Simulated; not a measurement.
# Free energy of LiBr against volume

LiBr in the cubic space group Fm3̄m. Phonons at six volumes (LDA, Quantum ESPRESSO) give the vibrational free energy that is added to the static energy. Triangles mark the minima; the curves are shifted so that they don't overlap.

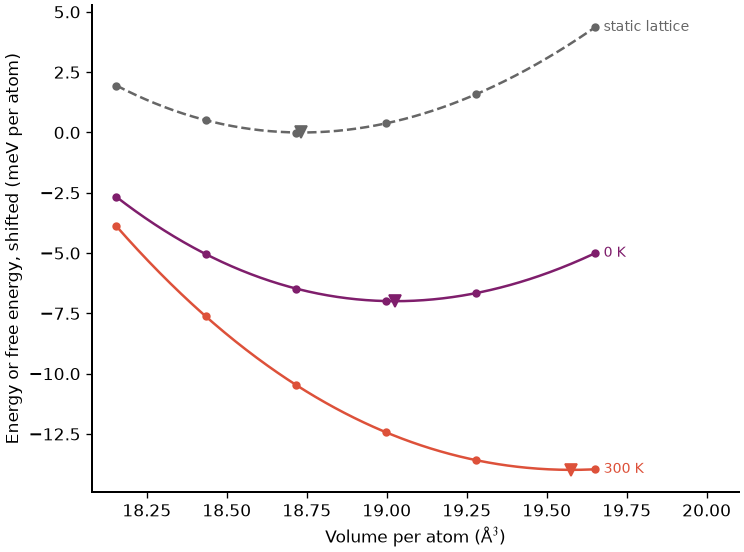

Zero-point vibrations alone move the best volume from 18.73 to 19.03 Å³ per atom, by 1.56 %. At 300 K the minimum lies at 19.58 Å³, 2.9 % above that at 0 K. Where phonons soften on expansion, a larger volume gains entropy, and with temperature that outweighs the elastic cost.

Values given without a source come from calculations.

Measured cost of this study's runs, whether or not they are used above (LDA, LiBr, cutoff 45 Ry), on shared hosts:

| program | run | atoms | k-mesh | supercell | hardware | runs | wall time |
| --- | --- | --- | --- | --- | --- | --- | --- |
| Quantum ESPRESSO's pw.x | SCF | 2 | 6×6×6 | – | 8 MPI ranks of Intel Xeon at 2.70GHz | 1 | 3.1 s |
| Quantum ESPRESSO's pw.x | cell relaxation | 2 | 8×8×8 | – | 8 MPI ranks of Intel Xeon at 2.70GHz | 1 | 12 s |
| Quantum ESPRESSO's pw.x | SCF | 2 | 8×8×8 | – | 8 MPI ranks of Intel Xeon at 2.70GHz | 6 | 3.2 to 4 s each |
| Quantum ESPRESSO's ph.x | phonons by linear response | 2 | 8×8×8 | – | 8 MPI ranks of Intel Xeon at 2.70GHz | 6 | 22 to 38 s each |
| Quantum ESPRESSO's pw.x | SCF | 54 in the unit cell | 2×2×2 | 3×3×3 | 4 MPI ranks of Intel Xeon at 2.70GHz | 7 | 12 to 17 min each |

Each time is that of one step. Some steps read the files of earlier runs, which need not all be listed here.

[This study's Quantum ESPRESSO runs used version 7.5.]
